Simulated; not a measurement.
# Relaxation around Ge on the In site in In₂O₃

Ge on the In site in In₂O₃, a crystal with space group R3̄c: charge state −1, in a supercell of 80 atoms. The atoms were relaxed with r²SCAN.

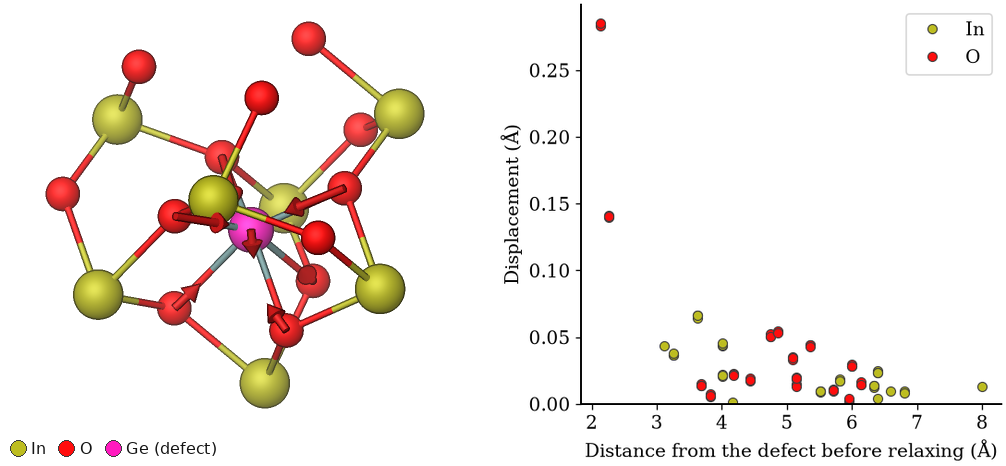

Left: the surroundings of the defect before relaxing, with arrows 5 times as long as the displacements. Right: how far each other atom moves.

The nearest neighbours of the Ge atom are six O. Their distance from it shrinks from 2.19 to 1.97 Å on average. Ge itself leaves the site's centre by 0.12 Å. The largest displacement of another atom is 0.28 Å; beyond 5.5 Å, half the shortest distance between a defect and its periodic image, no atom moves by more than 0.03 Å.

Measured cost: 3.9 min on 4 threads of Arm Neoverse V2, shared host (relaxation of atoms, r2SCAN, In31GeO48, 80 atoms, charge -1, k-mesh 1×1×1, cutoff 500 eV).
